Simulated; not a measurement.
# Si: interstitial F, part 2 of 3

Aim: put interstitial F into a supercell of Si, relax it, and see where its spin, its levels and any extra charge sit.

DFT PBE, scalar-relativistic, plane waves, PAW. The steps go on from the part before.

## (4) The neutral defect

The COD entry's cell or inner coordinates are ideal or old and differ from later refinements, so a difference from it is no clean test against experiment.

Input file input.yaml:

```yaml
crystal:
  lattice:
    - [0.0, 8.14068, 8.14068]
    - [8.14068, 0.0, 8.14068]
    - [8.14068, 8.14068, 0.0]
  atoms:
    - { symbol: Si, position: [0.2504205917, 0.2479107649, 0.2503628551] }
    - { symbol: Si, position: [0.2506409433, 0.2483714176, 0.5832584795] }
    - { symbol: Si, position: [0.2506828052, 0.2483477173, 0.9167584133] }
    - { symbol: Si, position: [0.2503900479, 0.5819508947, 0.2503402823] }
    - { symbol: Si, position: [0.2484291363, 0.5799273096, 0.5853454876], spin: 0.2 }
    - { symbol: Si, position: [0.2504133056, 0.5819939786, 0.9162864173] }
    - { symbol: Si, position: [0.2485719251, 0.9167672656, 0.2484143344] }
    - { symbol: Si, position: [0.2485261984, 0.9168311975, 0.5853259744] }
    - { symbol: Si, position: [0.2506882346, 0.9148975727, 0.9167154547] }
    - { symbol: Si, position: [0.5833331757, 0.2483393119, 0.2505729796] }
    - { symbol: Si, position: [0.5829045664, 0.2505284162, 0.5827601082] }
    - { symbol: Si, position: [0.5833025348, 0.2483158806, 0.9167453554] }
    - { symbol: Si, position: [0.5854746888, 0.5798713195, 0.2483769711], spin: 0.2 }
    - { symbol: Si, position: [0.5854516356, 0.5800004473, 0.5853162528] }
    - { symbol: Si, position: [0.5833265541, 0.5822999031, 0.9166643159] }
    - { symbol: Si, position: [0.5854226442, 0.9167524983, 0.2484521477] }
    - { symbol: Si, position: [0.5829640827, 0.9146495504, 0.5828247219] }
    - { symbol: Si, position: [0.5829242447, 0.9145466238, 0.9187034571] }
    - { symbol: Si, position: [0.9168945203, 0.2483171649, 0.2505810578] }
    - { symbol: Si, position: [0.9168093167, 0.2483234543, 0.583209964] }
    - { symbol: Si, position: [0.9168638639, 0.2484723812, 0.9168001139] }
    - { symbol: Si, position: [0.9164269147, 0.5819573578, 0.2503186033] }
    - { symbol: Si, position: [0.9167567102, 0.5823230116, 0.5832013522] }
    - { symbol: Si, position: [0.91677494, 0.5823265798, 0.9166713412] }
    - { symbol: Si, position: [0.9167983672, 0.9149137216, 0.250593103] }
    - { symbol: Si, position: [0.9187395532, 0.9146015208, 0.5828074675] }
    - { symbol: Si, position: [0.9167715633, 0.9148748956, 0.9166926587] }
    - { symbol: Si, position: [0.1659301322, 0.1658209523, 0.1662907352] }
    - { symbol: Si, position: [0.165867721, 0.1658579053, 0.5010446596] }
    - { symbol: Si, position: [0.1666183923, 0.1653899118, 0.8335203187] }
    - { symbol: Si, position: [0.1665290752, 0.4987450267, 0.1668694724] }
    - { symbol: Si, position: [0.1657901176, 0.4981363288, 0.5010394584] }
    - { symbol: Si, position: [0.1657784708, 0.4981510472, 0.8340950305] }
    - { symbol: Si, position: [0.1658567824, 0.8328949728, 0.1662498213] }
    - { symbol: Si, position: [0.167987996, 0.8315810051, 0.4997804737] }
    - { symbol: Si, position: [0.1658279562, 0.8328845453, 0.8340881458] }
    - { symbol: Si, position: [0.5005971138, 0.1658360192, 0.1663001382] }
    - { symbol: Si, position: [0.5004250979, 0.1649140048, 0.5008355429] }
    - { symbol: Si, position: [0.5004071238, 0.1648640174, 0.8328757061] }
    - { symbol: Si, position: [0.500635878, 0.4981134141, 0.1661963332] }
    - { symbol: Si, position: [0.4991751189, 0.5006474183, 0.4996749261], spin: 0.2 }
    - { symbol: Si, position: [0.5006150785, 0.4981101469, 0.8340918118] }
    - { symbol: Si, position: [0.4993338634, 0.8314865587, 0.1685092651] }
    - { symbol: Si, position: [0.4992817394, 0.8315970615, 0.4997616964] }
    - { symbol: Si, position: [0.5004741084, 0.8328500114, 0.8328670155] }
    - { symbol: Si, position: [0.8331649596, 0.1653920186, 0.1669668319] }
    - { symbol: Si, position: [0.8324678978, 0.1648458604, 0.5008132236] }
    - { symbol: Si, position: [0.8331270843, 0.1653521953, 0.8334801055] }
    - { symbol: Si, position: [0.8337497617, 0.4980968962, 0.1661704954] }
    - { symbol: Si, position: [0.8337230271, 0.4980870367, 0.5010130494] }
    - { symbol: Si, position: [0.8331566247, 0.4988869861, 0.8334769303] }
    - { symbol: Si, position: [0.8337091793, 0.8328782115, 0.1662246244] }
    - { symbol: Si, position: [0.8324656268, 0.8328584144, 0.5008577689] }
    - { symbol: Si, position: [0.8324061726, 0.8328700402, 0.8328306438] }
    - { symbol: F, position: [0.4162226837, 0.748511572, 0.4173176899], spin: 0.2 }
magnetization:
  spin_polarized: true
basis:
  ecutwfc: 420
  fft_grid_basis: typed
kpoints:
  mp_grid: { grid: [1, 1, 1] }
hamiltonian:
  xc: pbe
  pseudopotentials: { kind: paw }
scf:
  occupations: { method: gaussian, width: 0.05 }
output:
  forces: true
  stress: false
  eigenvalues: true
  bader: true
  write_density: true
  volumetric_format: npy
  populations: true
```

The run is started by

```sh
$ dft run input.yaml --threads 4 --pin off --max-ram 10240MiB --backend cpu --events-out ev --progress --plain --runs-dir out
```

The log of the run:

```text
Warning: RAYON_NUM_THREADS=4 ignored (pool sized by the plan → 4); use --threads N
Engine: dft, aarch64-unknown-linux-gnu
Pseudopotentials: kind: paw
Pseudopotential: Si, paw, valence charge 4, recommended cutoff 420 eV (normal), Si.paw
Pseudopotential: F, paw, valence charge 7, recommended cutoff 420 eV (normal), F.paw
Functional definition: PBE
  parameter kappa = 0.804
  parameter beta = 0.06672455060314922
  exchange = pbe_x(kappa = kappa, mu = beta*pi^2/3)
  correlation = pbe_c(beta = beta)
Crystal: 55 atoms, lattice volume = 1078.977 Å³
Basis set: ecut = 420 eV, 21187 PW (Γ), exchange–correlation on 160×160×160 points (8 copies of the dense FFT grid, shifted against one another)
Bands: 167, of which v1, the nominal top of the filled ones, is band 112 counted from 1 (111 counted from 0)
Symmetry: 1 space group operations
Space group: P1 (ITA 1), of the structure as read, at distance tolerance 1.0e-4 Å
Magnetic group: BNS 1.1 (UNI 1), of the structure as read, at distance tolerance 1.0e-4 Å
k-points: 1
Non-local potential: Si, projectors of the file, l = 0: 2, l = 1: 2, l = 2: 2
Non-local potential: F, projectors of the file, l = 0: 2, l = 1: 2, l = 2: 1
PAW form: soft (Blöchl's): semilocal exchange-correlation on the pseudo side does not see the compensation charge
PAW one-centre angular grid: Si, 110 points (default); XC on 64 Gauss nodes
PAW one-centre angular grid: F, 110 points (default); XC on 64 Gauss nodes
Initial density: superposition of atomic densities (chi_scale 0.1, normalization cell, long waves 1 % of neutral atoms (reshape's long-wave potential 1.01 eV rms, cloud 1.68 Å wide))
Starting moments: Σ|m| = 0.8 μB on 4 of 55 sites
Initial wavefunctions: pseudopotential atomic-orbital guess
Functional: x = pbe(κ = 0.804, μ = 0.2195149727645171), c = pbe(β = 0.06672455060314922)
SCF iter   1: F=—  HF=-35188.775600 eV  |F-HF|=—  |Δ(HF+E_count)|=         —  Δρ=7.75e-2 (↑7.75e-2 ↓7.32e-2)  dr2=5.14e2  dr2_m=6.09e-2  M=0.248 μB ∫|m|=0.305 μB  β_m=0.30  ethr=3.10e-3  ⟨swp⟩=6.0  Hψ=1603  notcnv=0  defer=31
preconditioner: auto → Kerker (q_TF=auto, 2.098 Å⁻¹)  [metal: Δε(μ)=0.004 eV  Ē_g=7.777 eV  σ=0.050 eV  W_gap=0.04  n_scr=168 (ndim 8)  ℏωp=16.9 eV  f_vac=0.000  D(μ)=127.98/eV (n_scr^D=1836)]
spin=Collinear: Kerker preconditioning applied to the charge; magnetization (m = ρ↑ − ρ↓) channel mixes plain (no charge-response kernel on spin).
SCF iter   2: F=—  HF=-35133.719426 eV  |F-HF|=—  |Δ(HF+E_count)|=    5.51e1  Δρ=2.95e-2 (↑2.82e-2 ↓2.95e-2)  dr2=4.09e1  dr2_m=2.36e-2  M=0.378 μB ∫|m|=0.401 μB  β_m=0.30  ethr=3.10e-3  ⟨swp⟩=10.0  Hψ=1522  notcnv=0  defer=70
preconditioner: auto → Resta (q_TF=auto, 2.098 Å⁻¹)  ε∞=5.8  [insulator: Δε(μ)=0.546 eV  Ē_g=7.708 eV  σ=0.050 eV  W_gap=0.61  n_scr=168 (ndim 8)  ℏωp=16.8 eV  f_vac=0.000  D(μ)=37.16/eV (n_scr^D=282)  ε∞_Penn≈5.8]
spin=Collinear: Resta preconditioning applied to the charge; magnetization (m = ρ↑ − ρ↓) channel mixes plain (no charge-response kernel on spin).
SCF iter   3: F=—  HF=-35127.911233 eV  |F-HF|=—  |Δ(HF+E_count)|=    5.81e0  Δρ=1.67e-2 (↑1.64e-2 ↓1.67e-2)  dr2=1.76e1  dr2_m=1.14e-2  M=0.331 μB ∫|m|=0.351 μB  β_m=0.30  ethr=3.10e-3  ⟨swp⟩=2.0  Hψ=622  notcnv=0  defer=94
SCF iter   4: F=—  HF=-35124.632025 eV  |F-HF|=—  |Δ(HF+E_count)|=    3.28e0  Δρ=9.20e-3 (↑9.20e-3 ↓8.14e-3)  dr2=3.57e0  dr2_m=6.49e-3  M=0.224 μB ∫|m|=0.252 μB  β_m=0.30  ethr=3.10e-3  ⟨swp⟩=3.5  Hψ=484  notcnv=0  defer=94
SCF iter   5: F=—  HF=-35124.089406 eV  |F-HF|=—  |Δ(HF+E_count)|=   5.43e-1  Δρ=3.56e-3 (↑2.71e-3 ↓3.56e-3)  dr2=3.95e-1  dr2_m=4.70e-3  M=0.188 μB ∫|m|=0.210 μB  β_m=0.30  ethr=1.60e-3  ⟨swp⟩=3.0  Hψ=626  notcnv=0  defer=98
SCF iter   6: F=—  HF=-35124.098362 eV  |F-HF|=—  |Δ(HF+E_count)|=   8.96e-3  Δρ=2.06e-3 (↑1.56e-3 ↓2.06e-3)  dr2=1.17e-1  dr2_m=2.57e-3  M=0.169 μB ∫|m|=0.187 μB  β_m=0.30  ethr=1.77e-4  ⟨swp⟩=2.0  Hψ=604  notcnv=0  defer=98
Mixer restart at iter 6: flushing history
spin-set hold released at iteration 6 (site moments contracting): the magnetisation degrees of freedom join the quasi-Newton model from the next iteration; the mixer history was flushed
SCF iter   7: F=—  HF=-35124.109233 eV  |F-HF|=—  |Δ(HF+E_count)|=   1.09e-2  Δρ=1.23e-3 (↑1.09e-3 ↓1.23e-3)  dr2=4.66e-2  dr2_m=1.46e-3  M=0.152 μB ∫|m|=0.167 μB  β_m=0.52  ethr=5.23e-5  ⟨swp⟩=2.0  Hψ=454  notcnv=0  defer=98
SCF iter   8: F=—  HF=-35124.139917 eV  |F-HF|=—  |Δ(HF+E_count)|=   3.07e-2  Δρ=6.62e-4 (↑5.03e-4 ↓6.62e-4)  dr2=1.18e-2  dr2_m=2.18e-4  M=0.113 μB ∫|m|=0.121 μB  β_m=0.57  ethr=2.09e-5  ⟨swp⟩=3.0  Hψ=518  notcnv=0  defer=98
SCF iter   9: F=—  HF=-35124.150655 eV  |F-HF|=—  |Δ(HF+E_count)|=   1.07e-2  Δρ=1.20e-4 (↑1.15e-4 ↓1.20e-4)  dr2=1.04e-3  dr2_m=8.69e-6  M=0.077 μB ∫|m|=0.083 μB  β_m=0.70  ethr=5.28e-6  ⟨swp⟩=2.0  Hψ=454  notcnv=0  defer=98
SCF iter  10: F=—  HF=-35124.151946 eV  |F-HF|=—  |Δ(HF+E_count)|=   1.29e-3  Δρ=4.16e-5 (↑2.95e-5 ↓4.16e-5)  dr2=5.43e-5  dr2_m=3.70e-6  M=0.053 μB ∫|m|=0.057 μB  β_m=0.85  ethr=4.65e-7  ⟨swp⟩=2.0  Hψ=459  notcnv=0  defer=98
SCF iter  11: F=—  HF=-35124.152494 eV  |F-HF|=—  |Δ(HF+E_count)|=   5.48e-4  Δρ=1.34e-5 (↑1.17e-5 ↓1.34e-5)  dr2=2.93e-6  dr2_m=1.34e-6  M=0.036 μB ∫|m|=0.038 μB  β_m=0.92  ethr=2.43e-8  ⟨swp⟩=2.0  Hψ=460  notcnv=0  defer=98
SCF iter  12: F=—  HF=-35124.152500 eV  |F-HF|=—  |Δ(HF+E_count)|=   5.53e-6  Δρ=8.39e-6 (↑8.39e-6 ↓8.22e-6)  dr2=1.88e-7  dr2_m=6.67e-7  M=0.025 μB ∫|m|=0.027 μB  β_m=0.96  ethr=1.32e-9  ⟨swp⟩=2.0  Hψ=458  notcnv=0  defer=98
SCF iter  13: F=—  HF=-35124.152503 eV  |F-HF|=—  |Δ(HF+E_count)|=   2.93e-6  Δρ=4.86e-6 (↑4.86e-6 ↓4.53e-6)  dr2=1.19e-7  dr2_m=2.10e-7  M=0.014 μB ∫|m|=0.015 μB  β_m=0.98  ethr=4.48e-11  ⟨swp⟩=21.0  Hψ=2540  notcnv=0
SCF iter  14: F=-35124.152504 eV  HF=-35124.152504 eV  |F-HF|=3.34e-8  |Δ(HF+E_count)|=   1.22e-6  Δρ=1.40e-6 (↑1.39e-6 ↓1.40e-6)  dr2=2.45e-8  dr2_m=1.59e-8  M=0.004 μB ∫|m|=0.004 μB  ethr=4.48e-11  ⟨swp⟩=4.0  Hψ=1012  notcnv=0
SCF 1 converged in 14 iterations: F = -35124.152504 eV  dr2 = 2.45e-8
SCF converged after 14 iterations
Magnetization: 0.0038 μB (111.5019 up, 111.4981 down)
Absolute magnetization: 0.0040 μB (∫|ρ↑−ρ↓|, with the PAW one-centre terms)
Spin contamination: 0.0000 ħ² per cell (⟨S²⟩ above its minimum at these occupations)
Per-site moments (μB) at R_I (Å): [(3.411416578845674e-5, 0.9700795075462109), (3.773628596632062e-5, 0.9674661160759526), (3.8073815439396196e-5, 0.9675883828248221), (3.5071820376863444e-5, 0.9703449346825048), (4.1783198955687594e-5, 0.9644979751543592), (3.504535847473797e-5, 0.9701751301091177), (4.170040864871199e-5, 0.9645494452915775), (4.148515113374818e-5, 0.964590416655198), (3.481871535868938e-5, 0.9674696979168801), (3.820651996662189e-5, 0.9674992125834841), (4.1948291658590514e-5, 0.9677411095600391), (3.8447411272923886e-5, 0.9676659803288153), (4.070172558489217e-5, 0.9627127358096671), (4.169308438248235e-5, 0.9626982510088427), (3.642806604535772e-5, 0.9673486719289387), (4.173555695761886e-5, 0.9627467827818972), (3.9613031548228665e-5, 0.9675052436355863), (3.971504731605232e-5, 0.9674355695379052), (3.671114422835529e-5, 0.9656549657275745), (3.662386191328495e-5, 0.9657464770220106), (3.062057136067743e-5, 0.9684283719773357), (3.5545686047614726e-5, 0.969776245780693), (3.506268113306513e-5, 0.9656448262173086), (3.509838894974671e-5, 0.9655284653826028), (3.3995414638613716e-5, 0.9657455804233999), (3.8697697701373366e-5, 0.9664658509811987), (3.391810671183607e-5, 0.9657403808811684), (4.1891024552761004e-5, 0.9656549657275745), (4.1926671252558066e-5, 0.9656210809146769), (3.3826484799299295e-5, 0.9684283719773357), (3.759801443224454e-5, 0.969776245780693), (3.921178432840595e-5, 0.9644979751543592), (3.9374328972024744e-5, 0.9645508050284463), (3.65746066721997e-5, 0.9645494452915775), (4.948743817367006e-5, 0.9625359671598537), (3.68273220759467e-5, 0.964590416655198), (4.304211839532928e-5, 0.9658545449877809), (3.818826486375444e-5, 0.9685496802848491), (3.807204626037262e-5, 0.9683182279913676), (4.0367878880770524e-5, 0.9646716801848462), (4.963775076367954e-5, 0.9610991991202891), (3.979056494276558e-5, 0.9646642154749931), (4.951793698315563e-5, 0.9647600055556521), (4.881563417092119e-5, 0.9639085293366972), (3.6149597273615876e-5, 0.968562510376118), (3.2982950268590796e-5, 0.9687289085829797), (3.732556963649607e-5, 0.9677411095600391), (3.309318422524597e-5, 0.9687007567431155), (3.779301569625863e-5, 0.9627127358096671), (3.706044655924552e-5, 0.9626982510088427), (3.1201520506691196e-5, 0.9687211692203836), (3.5145435825038835e-5, 0.9627467827818972), (3.4697952298942695e-5, 0.9675052436355863), (3.497883097409928e-5, 0.9674355695379052), (2.4322226329949818e-6, 0.9610991991202891)]
Free energy (F): -35124.152504 eV
Harris-Foulkes:  -35124.152504 eV  (|F-HF|=3.34e-8)
Internal energy: -35124.102016 eV  (E = F + TS)
E sigma→0 (E₀):  -35124.127260 eV
Entropy (-TS):   -0.050488 eV (-0.918 meV/atom)
Fermi energy:    6.456102 eV
--- Per-component energies (eV) ---
  E_band       = 275.743372
  E_kinetic    = 2438.068219
  E_local      = -2509.339453  (includes V_loc(G=0)·N_el)
  E_nonlocal   = 1473.002713
  E_hartree    = 858.922740
  E_xc         = -3065.882566
  E_vxc        = -2635.530822  (∫ρ·V_xc dr)
  E_paw        = -27899.731824  (= ΣΔE_a)
  E_vpaw       = -208.304199  (= ΣTr[D̂ρ^β])
  E_aug_tail   = 0.002363  (compensation charges beyond the density's cutoff)
  E_ewald      = -6419.144209
  E_smearing   = -0.050488  (= −TS)
  E_closure    = 0.000000  (closes the sum)
  Σ components = -35124.152504   (vs F -35124.152504, Δ=0.00e0)
--- Forces (eV/Å), atoms counted from 1 ---
  atom   1  Si    -0.00093886    -0.00052705    -0.00537292
  atom   2  Si    -0.00118104     0.00018482    -0.00327460
  atom   3  Si     0.00225841    -0.00433724    -0.00601896
  atom   4  Si    -0.00029717     0.00173359    -0.00034455
  atom   5  Si    -0.00264113     0.00102398    -0.00262076
  atom   6  Si    -0.00118162     0.00103744    -0.00696676
  atom   7  Si    -0.00062877     0.00218469    -0.00336013
  atom   8  Si    -0.00281405    -0.00104093    -0.00420247
  atom   9  Si     0.00022931     0.00083627    -0.00448071
  atom  10  Si     0.00030734     0.00065531    -0.00406587
  atom  11  Si    -0.00242428     0.00758185    -0.00728436
  atom  12  Si     0.00074540     0.00000678    -0.00366377
  atom  13  Si     0.00024215     0.00003018    -0.00294585
  atom  14  Si    -0.00618187     0.00112284    -0.00608649
  atom  15  Si     0.00320279     0.00082912    -0.00129327
  atom  16  Si    -0.00244143    -0.00131246    -0.00510859
  atom  17  Si    -0.00208078     0.00241606    -0.00629292
  atom  18  Si    -0.00200697    -0.00268189    -0.00142503
  atom  19  Si    -0.00147044    -0.00279828    -0.00413022
  atom  20  Si    -0.00121453     0.00189896    -0.00273210
  atom  21  Si     0.00058077    -0.00207041    -0.00244404
  atom  22  Si    -0.00310395    -0.00001927    -0.00390899
  atom  23  Si     0.00191781     0.00216056    -0.00042040
  atom  24  Si     0.00102764    -0.00368153    -0.00302819
  atom  25  Si    -0.00155762     0.00302374    -0.00358387
  atom  26  Si    -0.00011852     0.00152560    -0.00675906
  atom  27  Si    -0.00157529     0.00147895    -0.00395551
  atom  28  Si     0.00184189    -0.00226935     0.00561541
  atom  29  Si     0.00473650    -0.00321282     0.00523644
  atom  30  Si    -0.00000279     0.00148260     0.00360751
  atom  31  Si     0.00156690    -0.00059454     0.00240167
  atom  32  Si    -0.00132425    -0.00275685     0.00246641
  atom  33  Si     0.00008847     0.00458698     0.00259324
  atom  34  Si    -0.00096908    -0.00149646     0.00175461
  atom  35  Si    -0.00239838     0.00193179     0.00759905
  atom  36  Si     0.00383594    -0.00082257     0.00434227
  atom  37  Si     0.00054527    -0.00111598     0.00778708
  atom  38  Si     0.00222051     0.00082725     0.00607561
  atom  39  Si    -0.00688713     0.00012876     0.00832351
  atom  40  Si     0.00178477    -0.00323761     0.00087212
  atom  41  Si     0.00234898    -0.00370516     0.00573102
  atom  42  Si     0.00190998     0.00135451     0.00184386
  atom  43  Si     0.00631319     0.00247753     0.00037998
  atom  44  Si    -0.00042972    -0.00245749     0.00203630
  atom  45  Si    -0.00215726     0.00033510     0.00266309
  atom  46  Si     0.00103513     0.00114445     0.00358003
  atom  47  Si     0.00546302    -0.00325303     0.00110313
  atom  48  Si     0.00173222     0.00151014     0.00496877
  atom  49  Si     0.00172564     0.00274144     0.00355159
  atom  50  Si     0.00028170    -0.00089518     0.00400008
  atom  51  Si    -0.00043555    -0.00017708     0.00275976
  atom  52  Si     0.00111131    -0.00126199     0.00409752
  atom  53  Si    -0.00092094    -0.00067917     0.00223790
  atom  54  Si    -0.00182065     0.00304270     0.00336318
  atom  55  F      0.00215005    -0.00489315     0.00477634
  max |Σ_I F_I| component: 3.46e-6 eV/Å
--- Band table (eV) ---
[... 2 lines left out ...]
--- Löwdin populations: 55 sites ---
  site symbol       q [e]    m [muB]
     0     Si      3.9596     0.0001
     1     Si      3.9578     0.0001
     2     Si      3.9578     0.0001
     3     Si      3.9596     0.0001
     4     Si      3.9295     0.0001
     5     Si      3.9596     0.0001
     6     Si      3.9292     0.0001
     7     Si      3.9290     0.0001
     8     Si      3.9580     0.0001
     9     Si      3.9577     0.0001
    10     Si      3.9968     0.0001
    11     Si      3.9577     0.0001
    12     Si      3.9305     0.0001
    13     Si      3.9302     0.0001
    14     Si      3.9578     0.0001
    15     Si      3.9299     0.0001
    16     Si      3.9963     0.0001
    17     Si      3.9961     0.0001
    18     Si      3.9579     0.0001
    19     Si      3.9579     0.0001
    20     Si      3.9590     0.0001
    21     Si      3.9595     0.0001
    22     Si      3.9579     0.0001
    23     Si      3.9579     0.0001
    24     Si      3.9580     0.0001
    25     Si      3.9964     0.0001
    26     Si      3.9580     0.0001
    27     Si      3.9602     0.0001
    28     Si      3.9602     0.0001
    29     Si      3.9579     0.0001
    30     Si      3.9548     0.0001
    31     Si      3.9603     0.0001
    32     Si      3.9602     0.0001
    33     Si      3.9604     0.0001
    34     Si      3.8576     0.0001
    35     Si      3.9603     0.0001
    36     Si      3.9599     0.0001
    37     Si      3.9608     0.0001
    38     Si      3.9608     0.0001
    39     Si      3.9600     0.0001
    40     Si      3.8558     0.0001
    41     Si      3.9599     0.0001
    42     Si      3.8585     0.0001
    43     Si      3.8580     0.0001
    44     Si      3.9608     0.0001
    45     Si      3.9582     0.0001
    46     Si      3.9608     0.0001
    47     Si      3.9581     0.0001
    48     Si      3.9603     0.0001
    49     Si      3.9603     0.0001
    50     Si      3.9583     0.0001
    51     Si      3.9605     0.0001
    52     Si      3.9609     0.0001
    53     Si      3.9609     0.0001
    54      F      7.5273     0.0000
  spilling = 0.009473 (of n_electrons = 223.000000)
--- Bader charges: 55 sites ---
  site symbol  charge [e]  shift [e]    m [muB]
     0     Si     -0.0169     0.0026     0.0001
     1     Si     -0.0136     0.0023     0.0001
     2     Si     -0.0135     0.0023     0.0001
     3     Si     -0.0168     0.0025     0.0001
     4     Si      0.0766     0.0057     0.0001
     5     Si     -0.0167     0.0025     0.0001
     6     Si      0.0762     0.0054     0.0001
     7     Si      0.0766     0.0055     0.0001
     8     Si     -0.0134     0.0023     0.0001
     9     Si     -0.0128     0.0021     0.0001
    10     Si     -0.0392     0.0041     0.0001
    11     Si     -0.0128     0.0021     0.0001
    12     Si      0.0761     0.0060     0.0001
    13     Si      0.0767     0.0060     0.0001
    14     Si     -0.0123     0.0020     0.0001
    15     Si      0.0760     0.0058     0.0001
    16     Si     -0.0410     0.0035     0.0001
    17     Si     -0.0407     0.0035     0.0001
    18     Si     -0.0127     0.0021     0.0001
    19     Si     -0.0128     0.0021     0.0001
    20     Si     -0.0082     0.0014     0.0001
    21     Si     -0.0164     0.0024     0.0001
    22     Si     -0.0123     0.0020     0.0001
    23     Si     -0.0121     0.0020     0.0001
    24     Si     -0.0126     0.0021     0.0001
    25     Si     -0.0460     0.0028     0.0001
    26     Si     -0.0126     0.0021     0.0001
    27     Si     -0.0159     0.0021     0.0001
    28     Si     -0.0160     0.0022     0.0001
    29     Si     -0.0113     0.0020     0.0001
    30     Si     -0.0060     0.0017     0.0001
    31     Si     -0.0166     0.0023     0.0001
    32     Si     -0.0164     0.0023     0.0001
    33     Si     -0.0166     0.0023     0.0001
    34     Si      0.2897     0.0117     0.0001
    35     Si     -0.0163     0.0023     0.0001
    36     Si     -0.0159     0.0021     0.0001
    37     Si     -0.0227     0.0026     0.0001
    38     Si     -0.0224     0.0025     0.0001
    39     Si     -0.0165     0.0023     0.0001
    40     Si      0.2885     0.0113     0.0001
    41     Si     -0.0161     0.0023     0.0001
    42     Si      0.2831     0.0112     0.0001
    43     Si      0.2846     0.0114     0.0001
    44     Si     -0.0235     0.0029     0.0001
    45     Si     -0.0114     0.0021     0.0001
    46     Si     -0.0239     0.0030     0.0001
    47     Si     -0.0113     0.0021     0.0001
    48     Si     -0.0174     0.0027     0.0001
    49     Si     -0.0172     0.0027     0.0001
    50     Si     -0.0115     0.0021     0.0001
    51     Si     -0.0174     0.0027     0.0001
    52     Si     -0.0249     0.0033     0.0001
    53     Si     -0.0247     0.0033     0.0001
    54      F     -0.8168     0.0011     0.0000
  estimated error of the sums over rays = 1.0e-3 e
```

Wall time 6.9 min (4 threads of Arm Neoverse N1, shared host); peak memory 1.5 GiB.

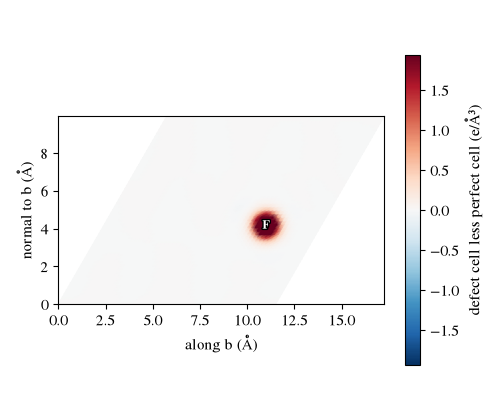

Density of the defect cell less that of the perfect one in a lattice plane of the grid's cell (edges 11.51 and 11.51 Å, at 0.416 of the third edge), which holds F; moved atoms show as pairs of gain and loss.

(Continued in part 3 of 3.)
